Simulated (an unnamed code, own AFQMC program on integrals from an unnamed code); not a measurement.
# ZrSi (quintet): quantum Monte Carlo beside coupled cluster, def2-TZVP, part 2 of 2

unnamed code, Gaussian basis, and an in-house AFQMC program on its integrals; all values are calculated; def2-TZVP, frozen cores. The steps go on from the part before.

### 9 CCSDT(Q) on UHF

Contents of in.yaml:

```yaml
crystal:
  periodic: [false, false, false]
  atoms:
    - {symbol: Zr, position_ang: [0.000000, 0.000000, 0.000000]}
    - {symbol: Si, position_ang: [0.000000, 0.000000, 2.390400]}
basis:
  gaussian: {orbitals: def2-TZVP}
magnetization: {spin_polarized: true, initial_magnetization: 4}
correlation: {method: ccsdt_q, electrons: outside_noble_gas}
```

Started as:

```sh
> dft run in.yaml --threads 1 --pin off --events-out ev --progress --plain --max-ram 24576MiB --backend cuda --devices 0, --max-vram 18GiB
```

Output:

```text
Functional definition: HF
  name "HF"
  cite "Fock, Z. Phys. 61, 126 (1930) doi:10.1007/BF01340294"
  parent pbe
  exchange = exact_x
  correlation = 0
1030 factors; integrals over basis functions are off by at most 1.8e-7 eV
mean field evaluation 1: about -9122.9910 eV, gradient 1.0e1 eV
mean field evaluation 2: about -9123.1625 eV, gradient 1.0e1 eV
mean field evaluation 4: about -9124.5231 eV, gradient 2.2e0 eV
mean field evaluation 8: about -9124.9222 eV, gradient 6.4e-1 eV
mean field evaluation 16: about -9124.9792 eV, gradient 2.7e-4 eV
mean field evaluation 32: about -9084.1126 eV, gradient 8.5e1 eV
mean field evaluation 64: about -9123.9844 eV, gradient 5.9e-1 eV
mean field evaluation 96: about -9122.7948 eV, gradient 1.5e0 eV
mean field evaluation 128: about -9124.8724 eV, gradient 1.6e-5 eV
mean field evaluation 160: about -9124.9755 eV, gradient 2.4e-1 eV
mean field evaluation 192: about -9123.3406 eV, gradient 6.2e-1 eV
mean field evaluation 224: about -9124.9488 eV, gradient 4.2e-1 eV
mean field evaluation 256: about -9120.9964 eV, gradient 1.4e1 eV
mean field evaluation 288: about -9124.7750 eV, gradient 9.2e-1 eV
mean field evaluation 320: about -9124.7543 eV, gradient 3.3e-1 eV
mean field evaluation 352: about -9124.8839 eV, gradient 1.2e-2 eV
mean field evaluation 384: about -9124.8618 eV, gradient 7.5e-1 eV
mean field evaluation 416: about -9124.9785 eV, gradient 9.5e-2 eV
mean field evaluation 448: about -9124.0433 eV, gradient 3.2e0 eV
mean field evaluation 480: about -9124.8838 eV, gradient 1.7e-2 eV
mean field evaluation 512: about -9124.8844 eV, gradient 1.2e-3 eV
mean field evaluation 544: about -9124.2924 eV, gradient 1.2e0 eV
mean field evaluation 576: about -9124.8416 eV, gradient 7.4e-1 eV
mean field evaluation 608: about -9123.2197 eV, gradient 7.4e0 eV
mean field evaluation 640: about -9124.6017 eV, gradient 8.1e-1 eV
mean field evaluation 672: about -9124.4022 eV, gradient 1.5e0 eV
mean field evaluation 704: about -9124.8820 eV, gradient 2.7e-1 eV
mean field evaluation 736: about -9124.6836 eV, gradient 6.4e-1 eV
mean field evaluation 768: about -9124.6559 eV, gradient 5.9e-1 eV
mean field evaluation 800: about -9124.9792 eV, gradient 6.8e-3 eV
mean field evaluation 832: about -9124.8632 eV, gradient 3.2e-1 eV
mean field evaluation 864: about -9123.2937 eV, gradient 2.4e0 eV
mean field evaluation 896: about -9124.3983 eV, gradient 1.9e-1 eV
mean field evaluation 928: about -9124.0994 eV, gradient 1.2e0 eV
mean field evaluation 960: about -9124.8122 eV, gradient 2.6e-4 eV
mean field evaluation 992: about -9124.8838 eV, gradient 6.1e-2 eV
mean field evaluation 1024: about -9124.8835 eV, gradient 1.2e-1 eV
mean field evaluation 1056: about -9124.8800 eV, gradient 5.4e-2 eV
mean field evaluation 1088: about -9123.6588 eV, gradient 4.7e-1 eV
mean field evaluation 1120: about -9123.9683 eV, gradient 9.1e-3 eV
mean field evaluation 1152: about -9123.9684 eV, gradient 1.5e-2 eV
mean field evaluation 1184: about -9123.4900 eV, gradient 6.2e-1 eV
mean field evaluation 1216: about -9123.5164 eV, gradient 3.3e-1 eV
mean field evaluation 1248: about -9123.8179 eV, gradient 3.0e-4 eV
mean field evaluation 1280: about -9124.3840 eV, gradient 2.5e-1 eV
mean field evaluation 1312: about -9122.3493 eV, gradient 5.6e0 eV
mean field evaluation 1344: about -9123.8737 eV, gradient 2.8e-2 eV
mean field evaluation 1376: about -9123.2984 eV, gradient 2.1e0 eV
mean field evaluation 1408: about -9123.9500 eV, gradient 3.8e-1 eV
mean field evaluation 1440: about -9123.2805 eV, gradient 1.6e0 eV
mean field evaluation 1472: about -9123.4906 eV, gradient 1.4e0 eV
mean field evaluation 1504: about -9123.0702 eV, gradient 4.8e-2 eV
mean field evaluation 1536: about -9122.3027 eV, gradient 1.0e1 eV
mean field evaluation 1568: about -9120.9854 eV, gradient 8.2e0 eV
mean field evaluation 1600: about -9124.8724 eV, gradient 1.6e-5 eV
mean field evaluation 1632: about -9120.1266 eV, gradient 1.3e1 eV
mean field evaluation 1664: about -9121.8518 eV, gradient 1.2e1 eV
mean field evaluation 1696: about -9120.0796 eV, gradient 1.0e1 eV
mean field evaluation 1728: about -9122.3173 eV, gradient 9.4e0 eV
mean field evaluation 1760: about -9124.8844 eV, gradient 7.5e-5 eV
mean field -9124.97916122 eV, -335.3367990418 hartree, gradient 1.7e-6 eV, S^2 6.616744; 36 other end points of the search recorded, 0 dependent functions left out
determinant -9124.97916122 eV, -335.3367990418 hartree, with singles and doubles -9129.13457518 eV, -335.4895076881 hartree
determinant -9124.88437161 eV, -335.3333155878 hartree, with singles and doubles -9129.05621965 eV, -335.4866281754 hartree
determinant -9124.88387839 eV, -335.3332974624 hartree, with singles and doubles -9129.06093139 eV, -335.4868013289 hartree
determinant -9124.87244979 eV, -335.3328774691 hartree, with singles and doubles -9129.11343686 eV, -335.4887308694 hartree
determinant -9124.81221678 eV, -335.3306639470 hartree, with singles and doubles -9129.21025290 eV, -335.4922887931 hartree
determinant -9124.77741812 eV, -335.3293851197 hartree, with singles and doubles -9128.82067085 eV, -335.4779719169 hartree
determinant -9124.75218396 eV, -335.3284577812 hartree, with singles and doubles -9128.84223283 eV, -335.4787643050 hartree
determinant -9124.39986499 eV, -335.3155102980 hartree, with singles and doubles -9128.83587753 eV, -335.4785307522 hartree
determinant -9123.96825513 eV, -335.2996489280 hartree, with singles and doubles -9127.77947216 eV, -335.4397085708 hartree
determinant -9123.95408808 eV, -335.2991282988 hartree, with singles and doubles -9127.97763292 eV, -335.4469908442 hartree
determinant -9123.95263058 eV, -335.2990747367 hartree, with singles and doubles -9127.92118138 eV, -335.4449162885 hartree
determinant -9123.87575381 eV, -335.2962495676 hartree, with singles and doubles -9128.21749461 eV, -335.4558055988 hartree
determinant -9123.87407404 eV, -335.2961878372 hartree, with singles and doubles -9127.47730443 eV, -335.4286041116 hartree
determinant -9123.81785740 eV, -335.2941219136 hartree, with singles and doubles -9127.15761149 eV, -335.4168556126 hartree
determinant -9123.65473510 eV, -335.2881272797 hartree, with singles and doubles -9127.96815326 eV, -335.4466424732 hartree
determinant -9123.07029214 eV, -335.2666493970 hartree, with singles and doubles -9127.16091227 eV, -335.4169769139 hartree
determinant -9124.97916122 eV, -335.3367990418 hartree, with singles and doubles -9129.16185176 eV, -335.4905100841 hartree
determinant -9124.88437161 eV, -335.3333155878 hartree, with singles and doubles -9129.09582991 eV, -335.4880838257 hartree
determinant -9124.88387839 eV, -335.3332974624 hartree, with singles and doubles -9129.09896873 eV, -335.4881991752 hartree
determinant -9124.87244979 eV, -335.3328774691 hartree, with singles and doubles -9129.13037053 eV, -335.4893531700 hartree
determinant -9124.81221678 eV, -335.3306639470 hartree, with singles and doubles -9129.17995948 eV, -335.4911755305 hartree
determinant -9124.77741812 eV, -335.3293851197 hartree, with singles and doubles -9128.85519668 eV, -335.4792407177 hartree
determinant -9124.75218396 eV, -335.3284577812 hartree, with singles and doubles -9128.87422364 eV, -335.4799399457 hartree
determinant -9124.39986499 eV, -335.3155102980 hartree, with singles and doubles -9128.86337722 eV, -335.4795413471 hartree
mean field evaluation 1792: about -9124.8122 eV, gradient 5.4e-5 eV
9 core orbitals not correlated: weight in the atoms' cores, before any rotation towards them, 0.997 or more for the frozen orbitals, at most 0.002 for the correlated occupied ones
reference -9124.81221679 eV, -335.3306639470 hartree; 6, 2 occupied and 62, 66 virtual orbitals, 1030 factors
second order -3.77214663 eV of doubles, -0.00000000 eV of singles
cycle   1  -4.07854779 eV  change   -3.1e-1 eV  update   1.2e-1
cycle   2  -4.37842334 eV  change   -3.0e-1 eV  update   7.3e-2
cycle   3  -4.75920563 eV  change   -3.8e-1 eV  update   4.6e-2
cycle   4  -4.72472918 eV  change    3.4e-2 eV  update   2.2e-2
cycle   5  -4.71490425 eV  change    9.8e-3 eV  update   1.6e-2
cycle   6  -4.74042933 eV  change   -2.6e-2 eV  update   8.6e-3
cycle   7  -4.74804431 eV  change   -7.6e-3 eV  update   6.5e-3
cycle   8  -4.74567752 eV  change    2.4e-3 eV  update   3.7e-3
cycle   9  -4.74964490 eV  change   -4.0e-3 eV  update   2.8e-3
cycle  10  -4.75101436 eV  change   -1.4e-3 eV  update   1.8e-3
cycle  11  -4.74963652 eV  change    1.4e-3 eV  update   1.2e-3
cycle  12  -4.75096590 eV  change   -1.3e-3 eV  update   8.0e-4
cycle  13  -4.75133072 eV  change   -3.6e-4 eV  update   5.2e-4
cycle  14  -4.75164732 eV  change   -3.2e-4 eV  update   3.5e-4
cycle  15  -4.75173000 eV  change   -8.3e-5 eV  update   2.2e-4
cycle  16  -4.75174750 eV  change   -1.8e-5 eV  update   1.7e-4
cycle  17  -4.75166985 eV  change    7.8e-5 eV  update   1.1e-4
cycle  18  -4.75173134 eV  change   -6.1e-5 eV  update   7.3e-5
cycle  19  -4.75173793 eV  change   -6.6e-6 eV  update   4.8e-5
cycle  20  -4.75174208 eV  change   -4.1e-6 eV  update   3.3e-5
cycle  21  -4.75175346 eV  change   -1.1e-5 eV  update   2.3e-5
cycle  22  -4.75175218 eV  change    1.3e-6 eV  update   1.5e-5
cycle  23  -4.75175288 eV  change   -7.0e-7 eV  update   1.1e-5
cycle  24  -4.75175879 eV  change   -5.9e-6 eV  update   7.0e-6
cycle  25  -4.75176121 eV  change   -2.4e-6 eV  update   5.1e-6
cycle  26  -4.75176281 eV  change   -1.6e-6 eV  update   3.7e-6
cycle  27  -4.75176389 eV  change   -1.1e-6 eV  update   2.6e-6
cycle  28  -4.75176335 eV  change    5.4e-7 eV  update   1.8e-6
cycle  29  -4.75176363 eV  change   -2.8e-7 eV  update   1.1e-6
cycle  30  -4.75176379 eV  change   -1.6e-7 eV  update   7.9e-7
perturbative correction -0.03407324 eV, -0.0012521684 hartree
Total energy: -9129.59805381 eV, -335.5065402138 hartree
```

It took 85 s on 1 × NVIDIA H100 80GB HBM3 with 1 thread of AMD EPYC 7R13 (Zen 3), shared host; peak host memory 1.6 GiB.

From the report: ⟨S²⟩ of the determinant 6.027 (pure quintet: 6.00); correlation -4.7858 eV; T1 0.053; largest double amplitude 0.11.

### 10 Phaseless AFQMC, CISD trial on UHF

It reads the integrals that the CCSD(T) run on this determinant wrote.

Started as:

```sh
> afqmc ham --method phaseless --trial cisd --walkers 3700 --populations 20 --least-time 60 --time-step 0.005 --steps-per-block 50 --equilibration-blocks 40 --max-blocks 4000 --target-error 0.00017 --factor-cut 1e-05 --start spin_pure --seed 7931 --release-times 0.24,0.5,1,1.5 --release-step 0.02 --release-every 3 --taylor-order 6
```

Output:

```text
orbitals 68  electrons 6 2  factors 519 of 584
reference energy -335.33066362 Eh
CCSD correlation -0.16051205 Eh in 17 cycles, weight of the determinant in the CISD state 0.8329
energy of the start -335.490781 Eh
 block  time / (1/Eh)  mean weight  energy / Eh
     1     0.250  0.9998  -335.489718
     2     0.500  0.9998  -335.490716
     3     0.750  1.0000  -335.492294
     4     1.000  0.9998  -335.493987
     5     1.250  1.0000  -335.495420
     6     1.500  1.0000  -335.496943
     7     1.750  1.0000  -335.497864
     8     2.000  0.9999  -335.499144
     9     2.250  0.9999  -335.499838
    10     2.500  0.9998  -335.500158
    13     3.250  0.9999  -335.502270
    16     4.000  0.9999  -335.503388
    19     4.750  1.0002  -335.504360
    22     5.500  0.9999  -335.504538
    25     6.250  0.9999  -335.503876
    28     7.000  1.0001  -335.504726
    31     7.750  1.0003  -335.504354
    34     8.500  1.0001  -335.503705
    37     9.250  1.0003  -335.503912
    40    10.000  1.0000  -335.505079
    43    10.750  0.9999  -335.503779
    46    11.500  1.0000  -335.503867
    49    12.250  0.9999  -335.502727
    52    13.000  1.0001  -335.502603
    55    13.750  1.0000  -335.503451
    58    14.500  0.9998  -335.504024
    61    15.250  1.0000  -335.504318
    64    16.000  0.9998  -335.503333
    67    16.750  1.0001  -335.504196
    70    17.500  0.9997  -335.503258
    73    18.250  0.9998  -335.502734
    76    19.000  1.0001  -335.503226
    79    19.750  1.0000  -335.502537
    82    20.500  0.9998  -335.503525
    85    21.250  1.0000  -335.502352
    88    22.000  1.0002  -335.502329
    91    22.750  1.0001  -335.501521
    94    23.500  1.0000  -335.502877
    97    24.250  0.9999  -335.502531
   100    25.000  0.9995  -335.502582
   103    25.750  0.9998  -335.502054
   106    26.500  1.0002  -335.502149
   109    27.250  1.0003  -335.502419
   112    28.000  1.0000  -335.503173
   115    28.750  0.9999  -335.502055
   118    29.500  1.0002  -335.503264
   121    30.250  1.0004  -335.502278
   124    31.000  1.0000  -335.503056
   127    31.750  1.0001  -335.502264
   130    32.500  0.9999  -335.502392
   133    33.250  1.0001  -335.502161
   136    34.000  1.0000  -335.503033
   139    34.750  1.0000  -335.504627
   142    35.500  1.0000  -335.502560
   145    36.250  0.9999  -335.503308
   148    37.000  1.0000  -335.502329
   151    37.750  0.9999  -335.501342
error from the spread of 20 populations
released: time / (1/Eh)  energy / Eh  error  mean overlap
  0.24  -335.513062  0.009690  0.9996
  0.50  -335.503721  0.000166  0.9977
  1.00  -335.504414  0.000171  0.9977
  1.50  -335.505570  0.000455  0.9978
energy -335.502850 +/- 0.000196 Eh
```

Energy -9129.4976 ± 0.0053 eV. Caveats: constraint bias not in the error.

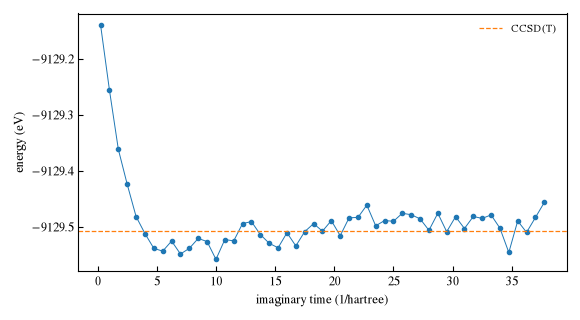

Block energies along the walk.

### 11 All levels side by side

On the UHF determinant, counted from CCSDT(Q) (a yardstick, not exact):

| level | energy (eV) | from CCSDT(Q) (kcal/mol) | statistical error (kcal/mol) |
| --- | --- | --- | --- |
| HF | -9124.8122 | +110.36 |  |
| MP2 | -9128.5844 | +23.38 |  |
| CCSD | -9129.1800 | +9.64 |  |
| CCSD(T) | -9129.5079 | +2.08 |  |
| CCSDT(Q) | -9129.5981 | 0.00 |  |
| Phaseless AFQMC, CISD trial, step 0.005, 3700 walkers | -9129.4976 | +2.32 | 0.12 |

The functionals' totals stand on their own zeros and serve differences with other points: PBE -9149.504 eV; r2SCAN -9152.919 eV; PBE0 -9149.437 eV; B3LYP -9153.918 eV; wB97M-V -9149.914 eV; B2PLYP -9145.242 eV.

### 12 Summary of results

This closing draws on all 2 parts.

| quantity | value |
| --- | --- |
| CCSD(T) on UHF from CCSDT(Q) | +2.08 kcal/mol |
| Phaseless AFQMC, CISD trial on UHF from CCSDT(Q) | +2.32 ± 0.12 kcal/mol |

**Reading.** On UHF the phaseless walk with the CISD trial lies +2.32 kcal/mol from CCSDT(Q), 19 times its error bar. Error bars are statistical and leave out the constraint, the time step and what remains of the start. Zr carries a core potential, and spin-orbit coupling is left out.
